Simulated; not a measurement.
# AlNH₄ (triplet): PBE, r2SCAN, PBE0, B3LYP, r2SCAN0 over vertical spin and charge gaps and displaced geometries, cc-pVDZ

How well do these functionals follow the top wave-function level for AlNH₄ (triplet) over vertical spin and charge gaps and displaced geometries?

The runs use an electronic-structure code, Gaussian basis; cc-pVDZ, all electrons in the functionals.

The runs, in order: PBE, r2SCAN, PBE0, B3LYP, r2SCAN0, at charge 0, triplet; charge 0, singlet; charge 0, quintet; charge 1, doublet; charge 1, quartet; displaced geometry v1; displaced geometry v2 (not every functional at every point).

25 further runs of the same task are left out: 7 for a known fault of the program, 6 that didn't finish, 12 set aside as unsound or not needed. Runs told in other sessions of the task aren't counted.

### 1 The geometry

The geometry is a PBE0/def2-TZVP stationary point (not a proven minimum).

6 atoms, charge 0, spin multiplicity 3.

Atoms are counted from 1 here; the program's logs count them from 0.

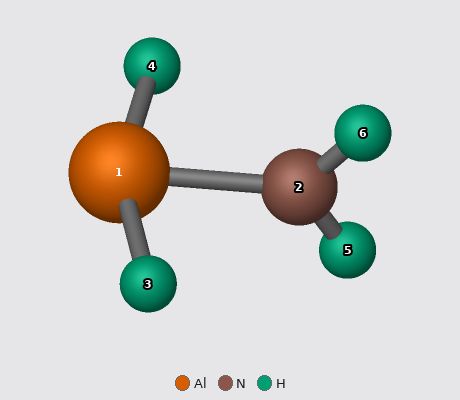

The geometry (aluminium orange, nitrogen brown, hydrogen teal); atoms are numbered from 1 in the order of the file.

No dispersion term is added. B3LYP takes the VWN-RPA correlation.

The geometry shown and the zero of energy belong to the point charge 0, triplet. The yardstick, UCCSDT(Q), and other wave-function levels (R restricted, U unrestricted, valence and pair active spaces) come from earlier runs.

### 2 PBE, charge 0, triplet

Contents of in.yaml:

```yaml
crystal:
  periodic: [false, false, false]
  atoms:
    - {symbol: Al, position_ang: [0.000000, 0.000000, 0.718558]}
    - {symbol: N, position_ang: [0.000000, 0.000000, -1.184814]}
    - {symbol: H, position_ang: [0.000000, -1.731178, 0.391627]}
    - {symbol: H, position_ang: [0.000000, 1.731178, 0.391627]}
    - {symbol: H, position_ang: [-0.826335, 0.000000, -1.776862]}
    - {symbol: H, position_ang: [0.826335, 0.000000, -1.776862]}
basis:
  gaussian: {orbitals: cc-pVDZ}
magnetization: {spin_polarized: true, initial_magnetization: 2}
hamiltonian: {xc: {name: PBE}}
output: {orbitals: {seedname: orbitals}}
```

The run is started by

```sh
dft run in.yaml --threads 1 --pin off --events-out ev --progress --plain --max-ram 2393MiB
```

The log of the run (excerpt; [...] marks lines left out):

```text
Functional definition: PBE
  name "PBE"
  cite "Perdew, Burke & Ernzerhof, Phys. Rev. Lett. 77, 3865 (1996) doi:10.1103/PhysRevLett.77.3865"
  parent pbe
[...]
683 factors; their error is unknown
[...]
mean field -8142.35745094 eV, -299.2261172338 hartree, gradient 2.2e-5 eV, S^2 2.007247; 7 other end points of the search recorded, 0 dependent functions left out
reference -8142.35748734 eV, -299.2261185717 hartree; 13, 11 occupied and 39, 41 virtual orbitals, 683 factors
Total energy: -8142.35748734 eV, -299.2261185717 hartree
```

Run time: 6 s. Hardware: 1 thread of Arm Neoverse V1, shared host.

From the report: ⟨S²⟩ of the determinant 2.007 (pure triplet: 2.00).

### 3 PBE, charge 0, singlet

Changes to in.yaml since step 2:

```diff
@@ -11,3 +11,3 @@
   gaussian: {orbitals: cc-pVDZ}
-magnetization: {spin_polarized: true, initial_magnetization: 2}
+magnetization: {spin_polarized: true, initial_magnetization: 0}
 hamiltonian: {xc: {name: PBE}}
```

Launched as before.

The log of the run (excerpt; [...] marks lines left out):

```text
Functional definition: PBE
  name "PBE"
  cite "Perdew, Burke & Ernzerhof, Phys. Rev. Lett. 77, 3865 (1996) doi:10.1103/PhysRevLett.77.3865"
  parent pbe
[...]
683 factors; their error is unknown
[...]
mean field -8143.24575198 eV, -299.2587616949 hartree, gradient 4.0e-6 eV, S^2 0.242727; 17 other end points of the search recorded, 0 dependent functions left out
reference -8143.24578906 eV, -299.2587630578 hartree; 12, 12 occupied and 40, 40 virtual orbitals, 683 factors
Total energy: -8143.24578906 eV, -299.2587630578 hartree
```

It took 13 s on 1 thread of Arm Neoverse V1, shared host.

From the report: ⟨S²⟩ of the determinant 0.243 (pure singlet: 0.00).

From charge 0, triplet: -20.5 kcal/mol.

### 4 PBE, charge 0, quintet

Changes to in.yaml since step 3:

```diff
@@ -11,3 +11,3 @@
   gaussian: {orbitals: cc-pVDZ}
-magnetization: {spin_polarized: true, initial_magnetization: 0}
+magnetization: {spin_polarized: true, initial_magnetization: 4}
 hamiltonian: {xc: {name: PBE}}
```

Same command.

The log of the run (excerpt; [...] marks lines left out):

```text
Functional definition: PBE
  name "PBE"
  cite "Perdew, Burke & Ernzerhof, Phys. Rev. Lett. 77, 3865 (1996) doi:10.1103/PhysRevLett.77.3865"
  parent pbe
[...]
683 factors; their error is unknown
[...]
mean field -8138.59485858 eV, -299.0878445150 hartree, gradient 5.0e-6 eV, S^2 6.005376; 4 other end points of the search recorded, 0 dependent functions left out
reference -8138.59489933 eV, -299.0878460125 hartree; 14, 10 occupied and 38, 42 virtual orbitals, 683 factors
Total energy: -8138.59489933 eV, -299.0878460125 hartree
```

It took 3.7 s on 1 thread of Arm Neoverse V1, shared host.

From the report: ⟨S²⟩ of the determinant 6.005 (pure quintet: 6.00).

From charge 0, triplet: +86.8 kcal/mol.

### 5 PBE, charge 1, doublet

Changes to in.yaml since step 4:

```diff
@@ -11,3 +11,4 @@
   gaussian: {orbitals: cc-pVDZ}
-magnetization: {spin_polarized: true, initial_magnetization: 4}
+total_charge: 1
+magnetization: {spin_polarized: true, initial_magnetization: 1}
 hamiltonian: {xc: {name: PBE}}
```

Launched as before.

The log of the run (excerpt; [...] marks lines left out):

```text
Functional definition: PBE
  name "PBE"
  cite "Perdew, Burke & Ernzerhof, Phys. Rev. Lett. 77, 3865 (1996) doi:10.1103/PhysRevLett.77.3865"
  parent pbe
[...]
683 factors; their error is unknown
[...]
mean field -8136.29243249 eV, -299.0032319170 hartree, gradient 1.3e-5 eV, S^2 0.755991; 0 other end points of the search recorded, 0 dependent functions left out
reference -8136.29246856 eV, -299.0032332423 hartree; 12, 11 occupied and 40, 41 virtual orbitals, 683 factors
Total energy: -8136.29246856 eV, -299.0032332423 hartree
```

It took 1.8 s on 1 thread of Arm Neoverse V1, shared host.

From the report: ⟨S²⟩ of the determinant 0.756 (pure doublet: 0.75).

From charge 0, triplet: +139.9 kcal/mol.

### 6 PBE, charge 1, quartet

Changes to in.yaml since step 5:

```diff
@@ -12,3 +12,3 @@
 total_charge: 1
-magnetization: {spin_polarized: true, initial_magnetization: 1}
+magnetization: {spin_polarized: true, initial_magnetization: 3}
 hamiltonian: {xc: {name: PBE}}
```

The command is unchanged.

The log of the run (excerpt; [...] marks lines left out):

```text
Functional definition: PBE
  name "PBE"
  cite "Perdew, Burke & Ernzerhof, Phys. Rev. Lett. 77, 3865 (1996) doi:10.1103/PhysRevLett.77.3865"
  parent pbe
[...]
683 factors; their error is unknown
[...]
mean field -8132.73272119 eV, -298.8724149393 hartree, gradient 1.3e-5 eV, S^2 3.758508; 7 other end points of the search recorded, 0 dependent functions left out
reference -8132.73275946 eV, -298.8724163460 hartree; 13, 10 occupied and 39, 42 virtual orbitals, 683 factors
Total energy: -8132.73275946 eV, -298.8724163460 hartree
```

Wall time 5.5 s (1 thread of Arm Neoverse V1, shared host).

From the report: ⟨S²⟩ of the determinant 3.759 (pure quartet: 3.75).

From charge 0, triplet: +222.0 kcal/mol.

### 7 PBE, displaced geometry v1

Contents of in.yaml:

```yaml
crystal:
  periodic: [false, false, false]
  atoms:
    - {symbol: Al, position_ang: [0.003413, 0.004942, 0.726314]}
    - {symbol: N, position_ang: [0.002580, -0.011200, -1.188211]}
    - {symbol: H, position_ang: [0.050544, -1.683068, 0.345617]}
    - {symbol: H, position_ang: [-0.052233, 1.716474, 0.375420]}
    - {symbol: H, position_ang: [-0.920952, 0.001475, -1.844559]}
    - {symbol: H, position_ang: [0.795428, -0.011544, -1.807376]}
basis:
  gaussian: {orbitals: cc-pVDZ}
magnetization: {spin_polarized: true, initial_magnetization: 2}
hamiltonian: {xc: {name: PBE}}
output: {orbitals: {seedname: orbitals}}
```

Same command.

The log of the run (excerpt; [...] marks lines left out):

```text
Functional definition: PBE
  name "PBE"
  cite "Perdew, Burke & Ernzerhof, Phys. Rev. Lett. 77, 3865 (1996) doi:10.1103/PhysRevLett.77.3865"
  parent pbe
[...]
683 factors; their error is unknown
[...]
mean field -8142.17700707 eV, -299.2194860439 hartree, gradient 1.4e-5 eV, S^2 2.007195; 4 other end points of the search recorded, 0 dependent functions left out
reference -8142.17704330 eV, -299.2194873755 hartree; 13, 11 occupied and 39, 41 virtual orbitals, 683 factors
Total energy: -8142.17704330 eV, -299.2194873755 hartree
```

It took 3.2 s on 1 thread of Arm Neoverse V1, shared host.

From the report: ⟨S²⟩ of the determinant 2.007 (pure triplet: 2.00).

From charge 0, triplet: +4.2 kcal/mol.

### 8 PBE, displaced geometry v2

Contents of in.yaml:

```yaml
crystal:
  periodic: [false, false, false]
  atoms:
    - {symbol: Al, position_ang: [0.055243, 0.003664, 0.717604]}
    - {symbol: N, position_ang: [-0.109632, 0.012038, -1.174174]}
    - {symbol: H, position_ang: [-0.033011, -1.751564, 0.394087]}
    - {symbol: H, position_ang: [0.050097, 1.655522, 0.412301]}
    - {symbol: H, position_ang: [-0.879296, -0.094789, -1.859072]}
    - {symbol: H, position_ang: [0.906904, -0.074526, -1.840106]}
basis:
  gaussian: {orbitals: cc-pVDZ}
magnetization: {spin_polarized: true, initial_magnetization: 2}
hamiltonian: {xc: {name: PBE}}
output: {orbitals: {seedname: orbitals}}
```

The command is unchanged.

The log of the run (excerpt; [...] marks lines left out):

```text
Functional definition: PBE
  name "PBE"
  cite "Perdew, Burke & Ernzerhof, Phys. Rev. Lett. 77, 3865 (1996) doi:10.1103/PhysRevLett.77.3865"
  parent pbe
[...]
683 factors; their error is unknown
[...]
mean field -8141.87152667 eV, -299.2082598463 hartree, gradient 3.0e-5 eV, S^2 2.007635; 4 other end points of the search recorded, 0 dependent functions left out
reference -8141.87156330 eV, -299.2082611925 hartree; 13, 11 occupied and 39, 41 virtual orbitals, 683 factors
Total energy: -8141.87156330 eV, -299.2082611925 hartree
```

Run time: 3.2 s. Hardware: 1 thread of Arm Neoverse V1, shared host.

From the report: ⟨S²⟩ of the determinant 2.008 (pure triplet: 2.00).

From charge 0, triplet: +11.2 kcal/mol.

### 9 r2SCAN, charge 0, triplet

Contents of in.yaml:

```yaml
crystal:
  periodic: [false, false, false]
  atoms:
    - {symbol: Al, position_ang: [0.000000, 0.000000, 0.718558]}
    - {symbol: N, position_ang: [0.000000, 0.000000, -1.184814]}
    - {symbol: H, position_ang: [0.000000, -1.731178, 0.391627]}
    - {symbol: H, position_ang: [0.000000, 1.731178, 0.391627]}
    - {symbol: H, position_ang: [-0.826335, 0.000000, -1.776862]}
    - {symbol: H, position_ang: [0.826335, 0.000000, -1.776862]}
basis:
  gaussian: {orbitals: cc-pVDZ}
magnetization: {spin_polarized: true, initial_magnetization: 2}
hamiltonian: {xc: {name: r2SCAN}}
```

The command is unchanged.

The log of the run (excerpt; [...] marks lines left out):

```text
Functional definition: r2SCAN
  name "r2SCAN"
  cite "Furness, Kaplan, Ning, Perdew & Sun, J. Phys. Chem. Lett. 11, 8208 (2020) doi:10.1021/acs.jpclett.0c02405"
  cite "Furness, Kaplan, Ning, Perdew & Sun, J. Phys. Chem. Lett. 11, 9248 (2020) doi:10.1021/acs.jpclett.0c03077"
  parent r2scan
[...]
683 factors; their error is unknown
[...]
mean field -8146.51353826 eV, -299.3788506257 hartree, gradient 1.5e-5 eV, S^2 2.016519; 4 other end points of the search recorded, 0 dependent functions left out
reference -8146.51355167 eV, -299.3788511187 hartree; 13, 11 occupied and 39, 41 virtual orbitals, 683 factors
Total energy: -8146.51355167 eV, -299.3788511187 hartree
```

Wall time 9.5 s (1 thread of Arm Neoverse V1, shared host).

From the report: ⟨S²⟩ of the determinant 2.017 (pure triplet: 2.00).

### 10 r2SCAN, charge 0, singlet

Changes to in.yaml since step 9:

```diff
@@ -11,3 +11,4 @@
   gaussian: {orbitals: cc-pVDZ}
-magnetization: {spin_polarized: true, initial_magnetization: 2}
+magnetization: {spin_polarized: true, initial_magnetization: 0}
 hamiltonian: {xc: {name: r2SCAN}}
+output: {forces: true}
```

Same command.

The log of the run:

```text
Functional definition: r2SCAN
  name "r2SCAN"
  cite "Furness, Kaplan, Ning, Perdew & Sun, J. Phys. Chem. Lett. 11, 8208 (2020) doi:10.1021/acs.jpclett.0c02405"
  cite "Furness, Kaplan, Ning, Perdew & Sun, J. Phys. Chem. Lett. 11, 9248 (2020) doi:10.1021/acs.jpclett.0c03077"
  parent r2scan
  parameter k0 = 0.174
  parameter k1 = 0.065
  parameter a1 = 4.9479
  exchange = r2scan_x(k0 = k0, k1 = k1, a1 = a1)
  correlation = r2scan_c
683 factors; their error is unknown
mean field evaluation 1: about -8138.0676 eV, gradient 4.5e1 eV
mean field evaluation 2: about -8045.9658 eV, gradient 9.6e1 eV
mean field evaluation 4: about -8126.5235 eV, gradient 4.1e1 eV
mean field evaluation 8: about -8147.2778 eV, gradient 5.4e-2 eV
mean field evaluation 16: about -8147.2517 eV, gradient 5.9e-5 eV
mean field evaluation 32: about -8147.2517 eV, gradient 7.2e-2 eV
mean field evaluation 64: about -8128.0757 eV, gradient 4.0e1 eV
mean field evaluation 96: about -8143.3746 eV, gradient 2.0e1 eV
mean field -8147.28951884 eV, -299.4073673863 hartree, gradient 2.7e-5 eV, S^2 0.267452; 17 other end points of the search recorded, 0 dependent functions left out
the calculation of the forces begins
reference -8147.28953230 eV, -299.4073678807 hartree; 12, 12 occupied and 40, 40 virtual orbitals, 683 factors
Total energy: -8147.28953230 eV, -299.4073678807 hartree
Atom 0 at     0.000000     0.000000     0.718558 Å, force    -0.000000     0.000001    -3.224182 eV/Å
Atom 1 at     0.000000     0.000000    -1.184814 Å, force    -0.000000     0.000001    -0.037840 eV/Å
Atom 2 at     0.000000    -1.731178     0.391627 Å, force     0.000000     0.787539     1.757089 eV/Å
Atom 3 at     0.000000     1.731178     0.391627 Å, force     0.000000    -0.787540     1.757088 eV/Å
Atom 4 at    -0.826335     0.000000    -1.776862 Å, force    -0.005484     0.000000    -0.126077 eV/Å
Atom 5 at     0.826335     0.000000    -1.776862 Å, force     0.005484     0.000000    -0.126077 eV/Å
Dipole moment:     0.000000    -0.000000     0.204654 e Å
```

It took 33 s on 1 thread of Arm Neoverse V1, shared host.

From the report: ⟨S²⟩ of the determinant 0.267 (pure singlet: 0.00).

From charge 0, triplet: -17.9 kcal/mol.

### 11 r2SCAN, charge 0, quintet

Changes to in.yaml since step 10:

```diff
@@ -11,3 +11,3 @@
   gaussian: {orbitals: cc-pVDZ}
-magnetization: {spin_polarized: true, initial_magnetization: 0}
+magnetization: {spin_polarized: true, initial_magnetization: 4}
 hamiltonian: {xc: {name: r2SCAN}}
```

Same command.

The log of the run:

```text
Functional definition: r2SCAN
  name "r2SCAN"
  cite "Furness, Kaplan, Ning, Perdew & Sun, J. Phys. Chem. Lett. 11, 8208 (2020) doi:10.1021/acs.jpclett.0c02405"
  cite "Furness, Kaplan, Ning, Perdew & Sun, J. Phys. Chem. Lett. 11, 9248 (2020) doi:10.1021/acs.jpclett.0c03077"
  parent r2scan
  parameter k0 = 0.174
  parameter k1 = 0.065
  parameter a1 = 4.9479
  exchange = r2scan_x(k0 = k0, k1 = k1, a1 = a1)
  correlation = r2scan_c
683 factors; their error is unknown
mean field evaluation 1: about -8138.8159 eV, gradient 3.2e1 eV
mean field evaluation 2: about -8123.7823 eV, gradient 5.7e1 eV
mean field evaluation 4: about -8142.8196 eV, gradient 4.3e0 eV
mean field evaluation 8: about -8142.9265 eV, gradient 7.5e-2 eV
mean field evaluation 16: about -8141.3678 eV, gradient 6.3e0 eV
mean field evaluation 32: about -8141.9896 eV, gradient 5.2e0 eV
mean field -8142.92656079 eV, -299.2470316353 hartree, gradient 2.3e-5 eV, S^2 6.013866; 4 other end points of the search recorded, 0 dependent functions left out
the calculation of the forces begins
reference -8142.92657540 eV, -299.2470321722 hartree; 14, 10 occupied and 38, 42 virtual orbitals, 683 factors
Total energy: -8142.92657540 eV, -299.2470321722 hartree
Atom 0 at     0.000000     0.000000     0.718558 Å, force     0.000000     0.000000     1.260101 eV/Å
Atom 1 at     0.000000     0.000000    -1.184814 Å, force     0.000000     0.000000     0.218768 eV/Å
Atom 2 at     0.000000    -1.731178     0.391627 Å, force     0.000000    -1.059851    -0.886956 eV/Å
Atom 3 at     0.000000     1.731178     0.391627 Å, force     0.000000     1.059851    -0.886956 eV/Å
Atom 4 at    -0.826335     0.000000    -1.776862 Å, force    -0.390375    -0.000000     0.147522 eV/Å
Atom 5 at     0.826335     0.000000    -1.776862 Å, force     0.390375    -0.000000     0.147522 eV/Å
Dipole moment:     0.000000    -0.000000    -0.759259 e Å
```

Run time: 8.5 s. Hardware: 1 thread of Arm Neoverse V1, shared host.

From the report: ⟨S²⟩ of the determinant 6.014 (pure quintet: 6.00).

From charge 0, triplet: +82.7 kcal/mol.

### 12 r2SCAN, charge 1, doublet

Changes to in.yaml since step 11:

```diff
@@ -11,4 +11,4 @@
   gaussian: {orbitals: cc-pVDZ}
-magnetization: {spin_polarized: true, initial_magnetization: 4}
+total_charge: 1
+magnetization: {spin_polarized: true, initial_magnetization: 1}
 hamiltonian: {xc: {name: r2SCAN}}
-output: {forces: true}
```

Same command.

The log of the run (excerpt; [...] marks lines left out):

```text
Functional definition: r2SCAN
  name "r2SCAN"
  cite "Furness, Kaplan, Ning, Perdew & Sun, J. Phys. Chem. Lett. 11, 8208 (2020) doi:10.1021/acs.jpclett.0c02405"
  cite "Furness, Kaplan, Ning, Perdew & Sun, J. Phys. Chem. Lett. 11, 9248 (2020) doi:10.1021/acs.jpclett.0c03077"
  parent r2scan
[...]
683 factors; their error is unknown
[...]
mean field -8140.39796972 eV, -299.1541076274 hartree, gradient 3.8e-5 eV, S^2 0.765281; 0 other end points of the search recorded, 0 dependent functions left out
reference -8140.39798300 eV, -299.1541081152 hartree; 12, 11 occupied and 40, 41 virtual orbitals, 683 factors
Total energy: -8140.39798300 eV, -299.1541081152 hartree
```

Wall time 3.7 s (1 thread of Arm Neoverse V1, shared host).

From the report: ⟨S²⟩ of the determinant 0.765 (pure doublet: 0.75).

From charge 0, triplet: +141.0 kcal/mol.

### 13 r2SCAN, charge 1, quartet

Changes to in.yaml since step 12:

```diff
@@ -12,3 +12,3 @@
 total_charge: 1
-magnetization: {spin_polarized: true, initial_magnetization: 1}
+magnetization: {spin_polarized: true, initial_magnetization: 3}
 hamiltonian: {xc: {name: r2SCAN}}
```

Same command.

The log of the run (excerpt; [...] marks lines left out):

```text
Functional definition: r2SCAN
  name "r2SCAN"
  cite "Furness, Kaplan, Ning, Perdew & Sun, J. Phys. Chem. Lett. 11, 8208 (2020) doi:10.1021/acs.jpclett.0c02405"
  cite "Furness, Kaplan, Ning, Perdew & Sun, J. Phys. Chem. Lett. 11, 9248 (2020) doi:10.1021/acs.jpclett.0c03077"
  parent r2scan
[...]
683 factors; their error is unknown
[...]
mean field -8136.98827459 eV, -299.0288036423 hartree, gradient 3.2e-5 eV, S^2 3.769791; 7 other end points of the search recorded, 0 dependent functions left out
reference -8136.98828887 eV, -299.0288041673 hartree; 13, 10 occupied and 39, 42 virtual orbitals, 683 factors
Total energy: -8136.98828887 eV, -299.0288041673 hartree
```

It took 13 s on 1 thread of Arm Neoverse V1, shared host.

From the report: ⟨S²⟩ of the determinant 3.770 (pure quartet: 3.75).

From charge 0, triplet: +219.7 kcal/mol.

### 14 r2SCAN, displaced geometry v1

Contents of in.yaml:

```yaml
crystal:
  periodic: [false, false, false]
  atoms:
    - {symbol: Al, position_ang: [0.003413, 0.004942, 0.726314]}
    - {symbol: N, position_ang: [0.002580, -0.011200, -1.188211]}
    - {symbol: H, position_ang: [0.050544, -1.683068, 0.345617]}
    - {symbol: H, position_ang: [-0.052233, 1.716474, 0.375420]}
    - {symbol: H, position_ang: [-0.920952, 0.001475, -1.844559]}
    - {symbol: H, position_ang: [0.795428, -0.011544, -1.807376]}
basis:
  gaussian: {orbitals: cc-pVDZ}
magnetization: {spin_polarized: true, initial_magnetization: 2}
hamiltonian: {xc: {name: r2SCAN}}
output: {forces: true}
```

The command is unchanged.

The log of the run:

```text
Functional definition: r2SCAN
  name "r2SCAN"
  cite "Furness, Kaplan, Ning, Perdew & Sun, J. Phys. Chem. Lett. 11, 8208 (2020) doi:10.1021/acs.jpclett.0c02405"
  cite "Furness, Kaplan, Ning, Perdew & Sun, J. Phys. Chem. Lett. 11, 9248 (2020) doi:10.1021/acs.jpclett.0c03077"
  parent r2scan
  parameter k0 = 0.174
  parameter k1 = 0.065
  parameter a1 = 4.9479
  exchange = r2scan_x(k0 = k0, k1 = k1, a1 = a1)
  correlation = r2scan_c
683 factors; their error is unknown
mean field evaluation 1: about -8140.9454 eV, gradient 3.5e1 eV
mean field evaluation 2: about -8108.7020 eV, gradient 7.0e1 eV
mean field evaluation 4: about -8146.0953 eV, gradient 5.7e0 eV
mean field evaluation 8: about -8146.3323 eV, gradient 2.4e-1 eV
mean field evaluation 16: about -8146.3053 eV, gradient 2.1e-3 eV
mean field evaluation 32: about -8146.2918 eV, gradient 4.2e-1 eV
mean field -8146.30531221 eV, -299.3711984597 hartree, gradient 1.7e-5 eV, S^2 2.016089; 3 other end points of the search recorded, 0 dependent functions left out
the calculation of the forces begins
reference -8146.30532558 eV, -299.3711989511 hartree; 13, 11 occupied and 39, 41 virtual orbitals, 683 factors
Total energy: -8146.30532558 eV, -299.3711989511 hartree
Atom 0 at     0.003413     0.004942     0.726314 Å, force    -0.024074     0.132373     0.446252 eV/Å
Atom 1 at     0.002580    -0.011200    -1.188211 Å, force    -3.360794     0.146361    -1.699411 eV/Å
Atom 2 at     0.050544    -1.683068     0.345617 Å, force     0.008207    -0.382400     0.047294 eV/Å
Atom 3 at    -0.052233     1.716474     0.375420 Å, force    -0.007366     0.191737     0.041552 eV/Å
Atom 4 at    -0.920952     0.001475    -1.844559 Å, force     2.647957    -0.061200     1.842388 eV/Å
Atom 5 at     0.795428    -0.011544    -1.807376 Å, force     0.736071    -0.026871    -0.678075 eV/Å
Dipole moment:    -0.019083    -0.008594    -0.735963 e Å
```

Run time: 7 s. Hardware: 1 thread of Arm Neoverse V1, shared host.

From the report: ⟨S²⟩ of the determinant 2.016 (pure triplet: 2.00).

From charge 0, triplet: +4.8 kcal/mol.

(Continued in part 2 of 3.)
